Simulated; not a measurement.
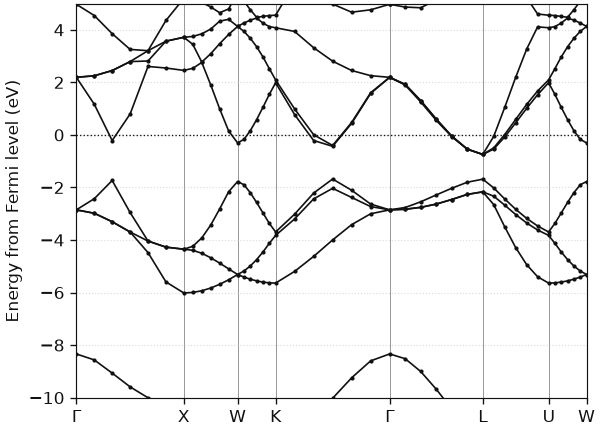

Band structure. Energies are counted from the Fermi level. The path runs straight from each named point to the next. The path has few k points, so lines between them are rough.

Question: What lattice type does the k path imply?

Answer: A face-centred cubic lattice: the path Γ–X–W–K–Γ–L–U–W runs through the special points of its Brillouin zone.

Input of the run:

```yaml
crystal:
  lattice:
    - [0.0, 3.235, 3.235]
    - [3.235, 0.0, 3.235]
    - [3.235, 3.235, 0.0]
  atoms:
    - { symbol: Bi, position: [0.0, 0.0, 0.0] }
    - { symbol: Te, position: [0.5, 0.5, 0.5] }
kpoints:
  mp_grid: { grid: [7, 7, 7] }
  band_path:
    path:
      - [0.0, 0.0, 0.0]
      - [0.5, 0.0, 0.5]
      - [0.5, 0.25, 0.75]
      - [0.375, 0.375, 0.75]
      - [0.0, 0.0, 0.0]
      - [0.5, 0.5, 0.5]
      - [0.625, 0.25, 0.625]
      - [0.5, 0.25, 0.75]
    npoints: 6
scf:
  occupations: { method: fermi_dirac, width: 0.05 }
hamiltonian:
  xc: r2scan
  pseudopotentials: { kind: all_electron, lapw: { basis_error: 0.001 } }
output:
  forces: true
  stress: true
  eigenvalues: true
```

System: rocksalt BiTe, space group Fm-3m, 2 atoms in the primitive cell.

Method: r2SCAN, all-electron LAPW, no spin polarisation, no spin-orbit coupling, 7×7×7 k mesh, Fermi-Dirac smearing of 0.05 eV.

Question: Is there a gap at the Fermi level?

Answer: A metal: bands cross the Fermi level along this path.

Question: Which levels at X lie nearest to the Fermi level?

Answer: At X the nearest levels lie 4.35 eV below and 2.46 eV above the Fermi level.

Spin-orbit coupling is left out, which matters for Bi and Te. Bands are joined in order of energy, so crossings between the computed points show as kinks or gaps.

Time and hardware: the r2SCAN band structure behind this (2 atoms in its input) took 19 s of wall time on one thread of Arm Neoverse V1, with a peak memory of 0.37 GiB. Launch command: `dft run input.yaml --threads 1 --pin off --max-ram 3072MiB --backend cpu --events-out ev --progress --plain --runs-dir out`. The host was shared with other jobs. The program was a development build.
